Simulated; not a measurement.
# X-ray emission from the valence band of SnSe₂

SnSe₂ in the trigonal space group P3̄m1, a = 3.811 Å and c = 6.136 Å. Computed with PBEsol (a plane-wave cutoff of 420 eV and 12 × 12 × 6 k-points); the density of states was taken on 12 × 12 × 8 k-points. Each emission line was made from the density of states around the emitting atom, broadened by 0.8 eV (Gaussian, full width) and by the core hole's lifetime, without transition matrix elements; energies count from the valence-band top, not from the core level.

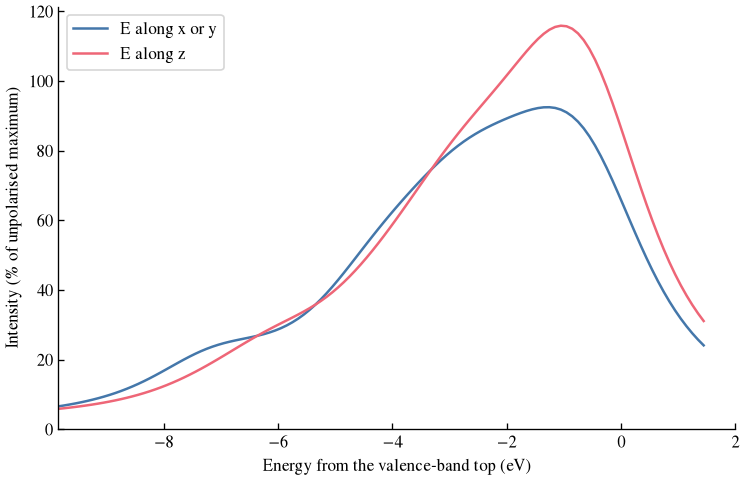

Peaks of over 60 % of a curve's maximum lie at −1.2 eV with E along x or y; −1.0 eV with E along z. The Se K-beta valence line shows p states of Se, and light polarised along an axis picks the p orbitals that point along it. The difference between the curves is the anisotropy of these orbitals in the crystal.

The run has no spin–orbit coupling, which matters for Se and Sn.

Run time: 20 s on 4 threads of AMD EPYC (Zen 3), shared host (SCF and DOS, PBEsol, SnSe2, 3 atoms, k-mesh 12×12×6, cutoff 420 eV, dense mesh 12×12×8).
